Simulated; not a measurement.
# SiO2 with N on a O site: unfolded bands

How much of the parent's band structure survives the defect in SiO2 with N on a O site?

Main program and level: unnamed code; DFT, r2SCAN, plane-wave PAW, default files, scalar-relativistic.

### 1. The host crystal

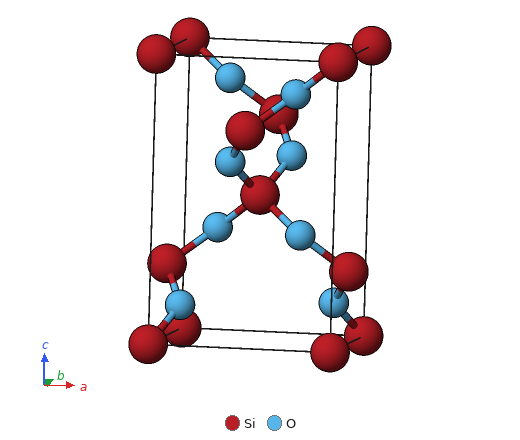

Start, viewed slightly off an axis; silicon red, oxygen blue. This picture shows the conventional cell, with its axes. Bonds to atoms that aren't drawn are left out. Some periodic images of atoms are drawn too.

### 2. The host crystal

The perfect host is the reference for the supercell.

Contents of input.yaml:

```yaml
crystal:
  lattice:
    - [-2.37405, 2.37405, 3.744]
    - [2.37405, -2.37405, 3.744]
    - [2.37405, 2.37405, -3.744]
  atoms:
    - { symbol: Si, position: [0.75, 0.25, 0.5] }
    - { symbol: Si, position: [0.0, 0.0, 0.0] }
    - { symbol: O, position: [0.875, 0.00162, 0.62662] }
    - { symbol: O, position: [0.75162, 0.125, 0.12662] }
    - { symbol: O, position: [0.375, 0.24838, 0.37338] }
    - { symbol: O, position: [0.99838, 0.625, 0.87338] }
kpoints:
  mp_grid: { grid: [8, 8, 8] }
scf:
  occupations: { method: fermi_dirac, width: 0.02 }
  n_extra_bands: 4
hamiltonian:
  xc: r2scan
  pseudopotentials: { kind: paw }
output:
  forces: true
  stress: true
```

Started as:

```bash
$ dft run input.yaml --threads 4 --pin off --max-ram 10240MiB --backend cpu --events-out ev --progress --plain --runs-dir out
```

Numbers of over 12 decimals in the logs are rounded to 6 here.

The program printed:

```text
scf.n_extra_bands = 4 over 16 filled bands (N_el = 32.0): the run solves 20 bands
Engine: dft, aarch64-unknown-linux-gnu
Pseudopotentials: kind: paw
Pseudopotential: Si, paw, valence charge 4, recommended cutoff 500 eV (meta_gga), Si.paw
Pseudopotential: O, paw, valence charge 6, recommended cutoff 500 eV (meta_gga), O.paw
Functional definition: r2SCAN
  parameter k0 = 0.174
  parameter k1 = 0.065
  parameter a1 = 4.9479
  exchange = r2scan_x(k0 = k0, k1 = k1, a1 = a1)
  correlation = r2scan_c
Crystal: 6 atoms, lattice volume = 84.406 Å³
Basis set: ecut = 500 eV, 2141 PW (Γ), exchange–correlation on 160×160×160 points (64 copies of the dense FFT grid, shifted against one another)
Bands: 20, of which v1, the nominal top of the filled ones, is band 16 counted from 1 (15 counted from 0)
Symmetry: 8 space group operations
Space group: I-42d (ITA 122), of the structure as read, at distance tolerance 4.4e-5 Å
k-points: 59 of 512 (time reversal used)
Non-local potential: Si, projectors of the file, l = 0: 2, l = 1: 2, l = 2: 2
Non-local potential: O, projectors of the file, l = 0: 2, l = 1: 2, l = 2: 1
PAW form: soft (Blöchl's): semilocal exchange-correlation on the pseudo side does not see the compensation charge
PAW frozen core: Si, regenerated for the run's functional (the file was generated under x = pbe(κ = 0.804, μ = 0.219515), c = pbe(β = 0.066725))
PAW frozen core: O, regenerated for the run's functional (the file was generated under x = pbe(κ = 0.804, μ = 0.219515), c = pbe(β = 0.066725))
PAW one-centre angular grid: Si, 302 points (default); XC on 160 Gauss nodes
PAW one-centre angular grid: O, 302 points (default); XC on 160 Gauss nodes
Initial density: superposition of atomic densities (neutral atoms: chi_scale 0, normalization atom), corrected by the library's trained network
Initial wavefunctions: pseudopotential atomic-orbital guess
Functional: x = r2scan, c = r2scan; τ floored in thin density (d = 2e-4 eV/Å³)
SCF iter   1: F=—  HF=-3559.947651 eV  |F-HF|=—  |Δ(HF+E_count)|=         —  Δρ=7.39e-3  dr2=4.69e-2  dr2_τ=5.22e-1  ethr=1.77e-3  ⟨swp⟩=7.3  Hψ=7048  notcnv=0
preconditioner: auto → none  [insulator: Δε(μ)=6.738 eV  Ē_g=17.223 eV  σ=0.020 eV  W_gap=1.00  n_scr=14 (ndim 8)  ℏωp=22.9 eV  f_vac=0.207  D(μ)=0.00/eV (n_scr^D=0)  ε∞_Penn≈2.8]
SCF iter   2: F=—  HF=-3560.112061 eV  |F-HF|=—  |Δ(HF+E_count)|=   1.64e-1  Δρ=4.59e-3  dr2=6.75e-3  dr2_τ=1.60e-3  ethr=1.47e-4  ⟨swp⟩=3.0  Hψ=3068  notcnv=0
SCF iter   3: F=—  HF=-3560.111790 eV  |F-HF|=—  |Δ(HF+E_count)|=   2.71e-4  Δρ=1.62e-3  dr2=1.14e-3  dr2_τ=1.14e-4  ethr=2.11e-5  ⟨swp⟩=3.0  Hψ=2360  notcnv=0
SCF iter   4: F=—  HF=-3560.111750 eV  |F-HF|=—  |Δ(HF+E_count)|=   4.02e-5  Δρ=2.34e-4  dr2=3.00e-5  dr2_τ=3.33e-6  ethr=3.55e-6  ⟨swp⟩=2.1  Hψ=2078  notcnv=0
SCF iter   5: F=—  HF=-3560.111741 eV  |F-HF|=—  |Δ(HF+E_count)|=   9.71e-6  Δρ=4.86e-5  dr2=9.61e-7  dr2_τ=1.16e-7  ethr=9.38e-8  ⟨swp⟩=2.0  Hψ=2074  notcnv=0
SCF iter   6: F=-3560.111741 eV  HF=-3560.111741 eV  |F-HF|=1.12e-8  |Δ(HF+E_count)|=   6.05e-7  Δρ=9.03e-6  dr2=4.51e-8  dr2_τ=2.19e-9  ethr=3.13e-10  ⟨swp⟩=5.0  Hψ=4923  notcnv=0
SCF 1 converged in 6 iterations: F = -3560.111741 eV  dr2 = 4.51e-8
  greatest PAW one-centre occupation: 0.870 electrons in one spin orbital (limit 2), on the O atom at site 5 (counted from 0), in its partial waves of l = 0
SCF converged after 6 iterations
Free energy (F): -3560.111741 eV
Harris-Foulkes:  -3560.111741 eV  (|F-HF|=1.12e-8)
Internal energy: -3560.111741 eV  (E = F + TS)
E sigma→0 (E₀):  -3560.111741 eV
Fermi energy:    4.079950 eV
--- Per-component energies (eV) ---
  E_band       = -194.881803
  E_kinetic    = 808.787003
  E_local      = -2199.943467  (includes V_loc(G=0)·N_el)
  E_nonlocal   = 235.679619
  E_hartree    = 807.621408
  E_xc         = -399.993204
  E_vxc        = -529.635194  (∫ρ·V_xc dr)
  E_paw        = -1683.286321  (= ΣΔE_a)
  E_vpaw       = -158.479977  (= ΣTr[D̂ρ^β])
  E_aug_tail   = 0.004133  (compensation charges beyond the density's cutoff)
  E_vtau       = 33.469708  (kinetic-family band-sum trace: ∫τ·v_τ [+ j·A + Jᵃ·Aᵃ] dr)
  E_ewald      = -1128.700283
  E_core_change = -0.280630  (= ΣΔE_core)
  E_smearing   = -0.000000  (= −TS)
  E_closure    = -0.000000  (closes the sum)
  Σ components = -3560.111741   (vs F -3560.111741, Δ=0.00e0)
--- Forces (eV/Å), atoms counted from 1 ---
  atom   1  Si     0.00000000     0.00000000     0.00000000
  atom   2  Si     0.00000000    -0.00000000     0.00000000
  atom   3  O      0.19265445     0.00000000    -0.00000000
  atom   4  O     -0.00000000     0.19265445     0.00000000
  atom   5  O     -0.19265445     0.00000000     0.00000000
  atom   6  O     -0.00000000    -0.19265445    -0.00000000
  max |Σ_I F_I| component: 3.64e-17 eV/Å
--- Stress (GPa, compression-positive) ---
       -0.637474       0.000000       0.000000
        0.000000      -0.637474       0.000000
        0.000000       0.000000      -2.680890
  P = ⅓ Tr σ = -1.3186 GPa (-13.186 kbar)
```

Wall time 4.5 s (4 threads of Arm Neoverse V2, shared host); peak memory 0.66 GiB; 17 s of CPU time.

In the SCF lines HF is the Harris–Foulkes energy and dr2 the Hartree energy of the density residual, in eV; the loop may stop once dr2 is under the threshold and the program's other checks hold. Hψ counts applications of the Hamiltonian.

This step gave:

```
free energy         : -3560.1117 eV
Fermi energy        : 4.080 eV
gap by band count   : 6.696 eV
symmetry operations : 8
pressure            : -1.319 GPa
```

The largest force, 0.19 eV/Å, shows that the atoms would still move at this level, mesh and basis.

### 3. Relaxing the atoms

System of this step: Si8NO15. The cell holds 24 atoms: 8 Si, 15 O and 1 N. Its edges and angles: a = 5.029 Å, b = 8.389 Å, c = 8.389 Å, α = 106.3°, β = 86.3°, γ = 86.3°. It derives from SiO2. How the cell was made: dopant; site: O; dopant: N. Nearest the centre at fractional (0.312, 0.001, 0.938): N18 at 0.00 Å, Si2 at 1.62 Å, Si6 at 1.62 Å, O14 at 2.65 Å, O22 at 2.65 Å, O16 at 2.65 Å, O11 at 2.65 Å, O10 at 2.65 Å.

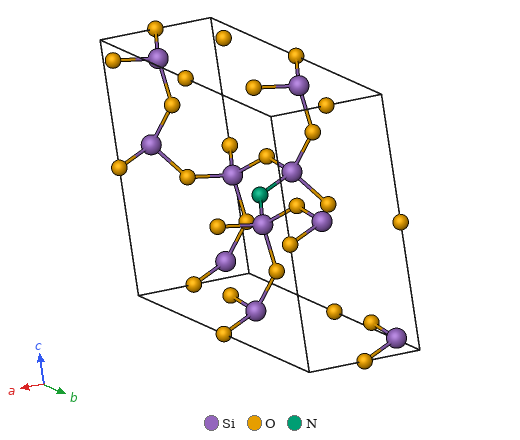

The cell of this step (silicon purple, oxygen orange, nitrogen teal). Bonds to atoms that aren't drawn are left out. Some periodic images of atoms are drawn too.

Atoms near a foreign or missing neighbour move off the ideal sites, so they are relaxed first.

Contents of input.yaml:

```yaml
crystal:
  lattice:
    - [2.37405, 2.37405, 3.744]
    - [-7.12215, 2.37405, 3.744]
    - [2.37405, -7.12215, 3.744]
  atoms:
    - { symbol: Si, position: [0.5, 0.625, 0.375] }
    - { symbol: Si, position: [0.5, 0.125, 0.875], spin: 0.3 }
    - { symbol: Si, position: [0.0, 0.125, 0.375] }
    - { symbol: Si, position: [0.0, 0.625, 0.875] }
    - { symbol: Si, position: [0.0, 0.5, 0.5] }
    - { symbol: Si, position: [0.0, 0.0, 0.0], spin: 0.3 }
    - { symbol: Si, position: [0.5, 0.0, 0.5] }
    - { symbol: Si, position: [0.5, 0.5, 0.0] }
    - { symbol: O, position: [0.43831, 0.62419, 0.1875] }
    - { symbol: O, position: [0.43831, 0.12419, 0.6875], spin: 0.3 }
    - { symbol: O, position: [0.93831, 0.12419, 0.1875], spin: 0.3 }
    - { symbol: O, position: [0.93831, 0.62419, 0.6875] }
    - { symbol: O, position: [0.43831, 0.8125, 0.49919] }
    - { symbol: O, position: [0.43831, 0.3125, 0.99919], spin: 0.3 }
    - { symbol: O, position: [0.93831, 0.3125, 0.49919] }
    - { symbol: O, position: [0.93831, 0.8125, 0.99919], spin: 0.3 }
    - { symbol: O, position: [0.31169, 0.50081, 0.4375] }
    - { symbol: "N", position: [0.31169, 0.00081, 0.9375], spin: 0.3 }
    - { symbol: O, position: [0.81169, 0.00081, 0.4375] }
    - { symbol: O, position: [0.81169, 0.50081, 0.9375] }
    - { symbol: O, position: [0.81169, 0.5625, 0.37581] }
    - { symbol: O, position: [0.81169, 0.0625, 0.87581], spin: 0.3 }
    - { symbol: O, position: [0.31169, 0.0625, 0.37581] }
    - { symbol: O, position: [0.31169, 0.5625, 0.87581] }
magnetization:
  spin_polarized: true
kpoints:
  mp_grid: { grid: [4, 4, 4] }
scf:
  occupations: { method: fermi_dirac, width: 0.02 }
  n_extra_bands: 18
hamiltonian:
  xc: r2scan
  pseudopotentials: { kind: paw }
output:
  forces: true
relax:
  f_tol: 0.04
  max_steps: 40
```

The program printed:

```text
Warning: the band count 82 (scf.n_extra_bands) hosts the net moment |M| = 2.4000 μB (N_el = 127) but caps the reachable moment at 2·n_bands − N_el = 37.0000 μB, below the 89 bands that the automatic rule leaves for it — a moment growing past the seed, or the majority channel's smearing tail, pins there with fewer empty majority states than that count leaves; raise or omit scf.n_extra_bands unless the cap is intended
[...]
Crystal: 24 atoms, lattice volume = 337.626 Å³
Basis set: ecut = 500 eV, 8585 PW (Γ), exchange–correlation on 160×256×256 points (64 copies of the dense FFT grid, shifted against one another)
Bands: 82, of which v1, the nominal top of the filled ones, is band 64 counted from 1 (63 counted from 0)
Symmetry: 1 space group operations
[...]
k-points: 36 of 64 (time reversal used)
[...]
Starting moments: Σ|m| = 2.4 μB on 8 of 24 sites
[...]
SCF iter   1: F=—  HF=-14063.901768 eV  |F-HF|=—  |Δ(HF+E_count)|=         —  Δρ=6.77e-2 (↑5.62e-2 ↓6.77e-2)  dr2=5.58e1  dr2_τ=1.63e0  dr2_m=4.31e-1  M=0.228 μB ∫|m|=0.436 μB  β_m=0.30  ethr=3.10e-3  ⟨swp⟩=7.0  Hψ=27589  notcnv=0  defer=78
[...]
spin=Collinear: Kerker preconditioning applied to the charge; magnetization (m = ρ↑ − ρ↓) channel mixes plain (no charge-response kernel on spin).
SCF iter   2: F=—  HF=-14055.099500 eV  |F-HF|=—  |Δ(HF+E_count)|=    8.80e0  Δρ=3.87e-2 (↑3.50e-2 ↓3.87e-2)  dr2=1.73e1  dr2_τ=2.22e-1  dr2_m=3.14e-1  M=1.000 μB ∫|m|=1.077 μB  β_m=0.30  ethr=3.10e-3  ⟨swp⟩=3.0  Hψ=12049  notcnv=0  defer=960  κ⁻¹=1.0e0(r=1)
[...]
spin=Collinear: Resta preconditioning applied to the charge; magnetization (m = ρ↑ − ρ↓) channel mixes plain (no charge-response kernel on spin).
SCF iter   3: F=—  HF=-14052.871621 eV  |F-HF|=—  |Δ(HF+E_count)|=    2.23e0  Δρ=2.09e-2 (↑1.81e-2 ↓2.09e-2)  dr2=3.21e0  dr2_τ=8.63e-2  dr2_m=2.39e-1  M=1.000 μB ∫|m|=1.084 μB  β_m=0.30  ethr=3.10e-3  ⟨swp⟩=3.8  Hψ=10162  notcnv=0  defer=960  κ⁻¹=1.7e-1(r=2)
[...]
SCF iter   8: F=—  HF=-14053.660191 eV  |F-HF|=—  |Δ(HF+E_count)|=   3.39e-2  Δρ=3.19e-3 (↑3.19e-3 ↓3.03e-3)  dr2=7.79e-4  dr2_τ=4.23e-4  dr2_m=2.97e-2  M=1.000 μB ∫|m|=1.102 μB  β_m=1.20  ethr=6.66e-6  ⟨swp⟩=3.1  Hψ=9818  notcnv=0  defer=930
[...]
spin-set hold released at iteration 8 (site moments contracting): the magnetisation degrees of freedom join the quasi-Newton model from the next iteration; the mixer history was flushed
SCF iter   9: F=—  HF=-14053.700416 eV  |F-HF|=—  |Δ(HF+E_count)|=   4.02e-2  Δρ=6.97e-4 (↑3.88e-4 ↓6.97e-4)  dr2=3.01e-3  dr2_τ=1.79e-4  dr2_m=5.48e-4  M=1.000 μB ∫|m|=1.108 μB  β_m=1.20  ethr=6.13e-7  ⟨swp⟩=3.9  Hψ=16026  notcnv=0  defer=930  κ⁻¹=1.0e0(r=1)
[...]
SCF iter  14: F=-14053.708168 eV  HF=-14053.708158 eV  |F-HF|=1.03e-5  |Δ(HF+E_count)|=   1.82e-5  Δρ=4.62e-5 (↑3.91e-5 ↓4.62e-5)  dr2=1.40e-5  dr2_τ=8.93e-8  dr2_m=1.83e-7  M=1.000 μB ∫|m|=1.095 μB  ethr=3.15e-8  ⟨swp⟩=4.0  Hψ=16950  notcnv=0
SCF 1 converged in 14 iterations: F = -14053.708168 eV  dr2 = 1.40e-5
[...]
relax step   1: F+E_penalty+E_count = -14053.70816834 eV  Δ(F+E_penalty+E_count) = +0.000e0 eV  max|allowed force component| = 1.846e0 eV/Å  Δτ_max = 0.0000 Å  (14 SCF iters, dr2 threshold 4.00e-5 eV, accepted)
[...]
Starting moments: Σ|m| = 2.4 μB on 8 of 24 sites; this step starts from the density that it was given
[...]
iter 1 solved again at ethr=1.57e-5 eV; its pass at ethr=3.10e-3 eV (dr2=2.00e-2 eV) is discarded
[...]
SCF iter   5: F=-14053.841659 eV  HF=-14053.841642 eV  |F-HF|=1.64e-5  |Δ(HF+E_count)|=   6.64e-5  Δρ=9.51e-5 (↑8.36e-5 ↓9.51e-5)  dr2=6.56e-5  dr2_τ=8.96e-7  dr2_m=1.04e-6  M=1.000 μB ∫|m|=1.095 μB  ethr=7.87e-8  ⟨swp⟩=2.9  Hψ=19356  notcnv=0
SCF 2 converged in 5 iterations: F = -14053.841659 eV  dr2 = 6.56e-5
[...]
relax step   2: F+E_penalty+E_count = -14053.84165860 eV  Δ(F+E_penalty+E_count) = -1.335e-1 eV  max|allowed force component| = 1.112e0 eV/Å  Δτ_max = 0.0290 Å  (5 SCF iters, dr2 threshold 1.00e-4 eV, accepted)
SCF iter   1: F=—  HF=-14053.909004 eV  |F-HF|=—  |Δ(HF+E_count)|=         —  Δρ=3.54e-3 (↑2.53e-3 ↓3.54e-3)  dr2=5.29e-2  dr2_τ=1.04e-1  dr2_m=8.18e-3  M=1.000 μB ∫|m|=1.102 μB  β_m=1.20  ethr=4.88e-4  ⟨swp⟩=4.5  Hψ=14389  notcnv=0  defer=976
[...]
SCF iter   6: F=-14053.935541 eV  HF=-14053.935516 eV  |F-HF|=2.45e-5  |Δ(HF+E_count)|=   6.88e-5  Δρ=9.53e-5 (↑8.36e-5 ↓9.53e-5)  dr2=7.06e-5  dr2_τ=7.64e-7  dr2_m=5.28e-7  M=1.000 μB ∫|m|=1.094 μB  ethr=6.08e-8  ⟨swp⟩=2.4  Hψ=19281  notcnv=0
SCF 3 converged in 6 iterations: F = -14053.935541 eV  dr2 = 7.06e-5
relax step   3: F+E_penalty+E_count = -14053.93554089 eV  Δ(F+E_penalty+E_count) = -9.388e-2 eV  max|allowed force component| = 3.352e-1 eV/Å  Δτ_max = 0.0519 Å  (6 SCF iters, dr2 threshold 7.72e-5 eV, accepted)
[...]
relax step   4: F+E_penalty+E_count = -14053.93518011 eV  Δ(F+E_penalty+E_count) = +3.608e-4 eV  max|allowed force component| = 4.267e-1 eV/Å  Δτ_max = 0.1642 Å  (9 SCF iters, dr2 threshold 1.02e-5 eV, rejected (line search))
[...]
relax step   5: F+E_penalty+E_count = -14053.96594650 eV  Δ(F+E_penalty+E_count) = -3.041e-2 eV  max|allowed force component| = 7.373e-2 eV/Å  Δτ_max = 0.0821 Å  (11 SCF iters, accepted)
SCF iter   1: F=—  HF=-14053.942950 eV  |F-HF|=—  |Δ(HF+E_count)|=         —  Δρ=3.31e-3 (↑2.63e-3 ↓3.31e-3)  dr2=5.58e-2  dr2_τ=1.96e-1  dr2_m=4.35e-3  M=1.000 μB ∫|m|=1.100 μB  β_m=1.20  ethr=5.79e-4  ⟨swp⟩=4.6  Hψ=13726  notcnv=0  defer=976
[...]
SCF iter  10: F=-14053.969791 eV  HF=-14053.969791 eV  |F-HF|=8.94e-8  |Δ(HF+E_count)|=   1.52e-7  Δρ=2.96e-6 (↑2.96e-6 ↓2.64e-6)  dr2=7.06e-8  dr2_τ=8.88e-10  dr2_m=4.42e-10  M=1.000 μB ∫|m|=1.095 μB  ethr=7.87e-11  ⟨swp⟩=4.0  Hψ=17722  notcnv=0
SCF 6 converged in 10 iterations: F = -14053.969791 eV  dr2 = 7.06e-8
relax step   6: F+E_penalty+E_count = -14053.96979143 eV  Δ(F+E_penalty+E_count) = -3.845e-3 eV  max|allowed force component| = 2.187e-2 eV/Å  Δτ_max = 0.0581 Å  (10 SCF iters, accepted)
[...]
SCF iter   2: F=-14053.969791 eV  HF=-14053.969791 eV  |F-HF|=5.72e-8  |Δ(HF+E_count)|=   3.70e-8  Δρ=2.08e-6 (↑2.08e-6 ↓1.91e-6)  dr2=4.36e-8  dr2_τ=4.38e-10  dr2_m=7.41e-11  M=1.000 μB ∫|m|=1.095 μB  ethr=5.56e-11  ⟨swp⟩=2.9  Hψ=12543  notcnv=0
SCF 7 converged in 2 iterations: F = -14053.969791 eV  dr2 = 4.36e-8
SCF converged after 2 iterations
Stability not checked: this state was not tested for a lower state beside it, because the mixer in use, unlike msr1, does not test its closes by its own steps (another_mixer; see scf.mixing.algorithm and scf.lower_state_search)
Magnetization: 1.0000 μB (64.0000 up, 63.0000 down)
Absolute magnetization: 1.0973 μB (∫|ρ↑−ρ↓|, with the PAW one-centre terms)
[...]
Per-site moments (μB) at R_I (Å): [(-2.0706108791254618e-5, 0.665288), (-0.00206635, 0.665807), (5.69220193328288e-6, 0.665244), (8.358011561944223e-6, 0.664508), (-2.924801696916608e-6, 0.664975), (-0.00234043, 0.666147), (-1.1670480291994974e-5, 0.664989), (0.000281672, 0.664319), (4.80542652380469e-6, 0.665478), (0.031546, 0.665805), (0.030355, 0.665244), (0.000190784, 0.664975), (0.000337718, 0.664989), (0.00831445, 0.665820), (0.000260658, 0.665686), (0.00426124, 0.664843), (1.5021262804720064e-5, 0.665288), (0.544525, 0.702469), (0.00114212, 0.665814), (0.00012829, 0.664366), (-8.169425704170199e-7, 0.666039), (0.012725, 0.666509), (0.000683851, 0.665497), (0.000402381, 0.664319)]
Free energy (F): -14053.969791 eV
[...]
Internal energy: -14053.969791 eV  (E = F + TS)
E sigma→0 (E₀):  -14053.969791 eV
Fermi energy:    2.757330 eV
[...]
--- Forces (eV/Å), atoms counted from 1 ---
  atom   1  Si    -0.00088826    -0.00870123    -0.00087913
  atom   2  Si     0.01575158     0.00080442     0.00507350
  atom   3  Si    -0.00225080     0.00123633     0.02083838
  atom   4  Si     0.00325528    -0.00601327    -0.02187221
  atom   5  Si    -0.00547967     0.01461629    -0.01411879
  atom   6  Si     0.00212993     0.00767426     0.00695387
  atom   7  Si    -0.00266203    -0.00059509    -0.00613203
  atom   8  Si     0.01338166    -0.00442867    -0.00226381
  atom   9  O     -0.00121121     0.00819557     0.00472547
  atom  10  O      0.00237616    -0.00580816    -0.00885358
  atom  11  O      0.00002479     0.01126934    -0.00624159
  atom  12  O      0.00277973    -0.00939327     0.00989858
  atom  13  O     -0.00388322    -0.00486343    -0.00049873
  atom  14  O     -0.00647382     0.00681870     0.00629231
  atom  15  O      0.00218112    -0.00558827     0.00190413
  atom  16  O     -0.00435038     0.00852430     0.00014597
  atom  17  O     -0.00003087    -0.00349147     0.00547029
  atom  18  N      0.01053426    -0.00617507     0.00099115
  atom  19  O     -0.00187931     0.00273477    -0.00480779
  atom  20  O     -0.00588843     0.00447381     0.00667145
  atom  21  O      0.00046006     0.00293522     0.00442693
  atom  22  O     -0.01082101    -0.01205594    -0.00894402
  atom  23  O     -0.00074522     0.00392718    -0.00597243
  atom  24  O     -0.00628818    -0.00618892     0.00725699
  max |Σ_I F_I| component: 9.26e-5 eV/Å
--- Relaxed structure (6 steps of the walk, 5 accepted, 0 SCFs on fresh bases) ---
  F+E_penalty+E_count = -14053.96979143 eV   max|allowed force component| = 2.187e-2 eV/Å
  atoms:
    - { symbol: Si, position: [0.500359, 0.621628, 0.373377] }
    - { symbol: Si, position: [0.511029, 0.130761, 0.877588] }
    - { symbol: Si, position: [0.00959116, 0.121241, 0.378277] }
    - { symbol: Si, position: [-0.017456, 0.629785, 0.872048] }
    - { symbol: Si, position: [-0.00118332, 0.496249, 0.496997] }
    - { symbol: Si, position: [-0.000311943, 0.00169322, 0.000335823] }
    - { symbol: Si, position: [0.509685, -0.00475918, 0.501563] }
    - { symbol: Si, position: [0.485758, 0.505982, 0.000183403] }
    - { symbol: O, position: [0.433750, 0.625946, 0.189028] }
    - { symbol: O, position: [0.446403, 0.117772, 0.688615] }
    - { symbol: O, position: [0.952631, 0.118741, 0.190656] }
    - { symbol: O, position: [0.933688, 0.622588, 0.681815] }
    - { symbol: O, position: [0.450039, 0.808094, 0.499051] }
    - { symbol: O, position: [0.431325, 0.317556, 0.997303] }
    - { symbol: O, position: [0.946029, 0.308952, 0.499172] }
    - { symbol: O, position: [0.910214, 0.817600, 0.990265] }
    - { symbol: O, position: [0.308224, 0.500218, 0.435290] }
    - { symbol: N, position: [0.332024, -0.00998572, 0.939939] }
    - { symbol: O, position: [0.819685, -0.00146284, 0.440198] }
    - { symbol: O, position: [0.792767, 0.506765, 0.932686] }
    - { symbol: O, position: [0.808399, 0.552806, 0.371124] }
    - { symbol: O, position: [0.827170, 0.083281, 0.882629] }
    - { symbol: O, position: [0.319500, 0.059295, 0.380428] }
    - { symbol: O, position: [0.290683, 0.569257, 0.881431] }
```

Elapsed: 8.5 min, on 4 threads; peak memory 2.8 GiB; 33 min of CPU time.

(Part 1 of 3 ends here.)

[Logs are printed without paths, hosts, clocks, repeated set-up lines and the standing remarks that a program may print on its own settings, such as how far it seeks lower states.]

[Hosts, paths, dates, database ids (printed as entryN), source tags and the programs' standing remarks are cut or masked in the printed files.]

[Maps of the electrostatic potential energy from the program leave out the sawtooth potential of an applied field or a dipole correction, so their vacuum need not be flat; work functions include it.]
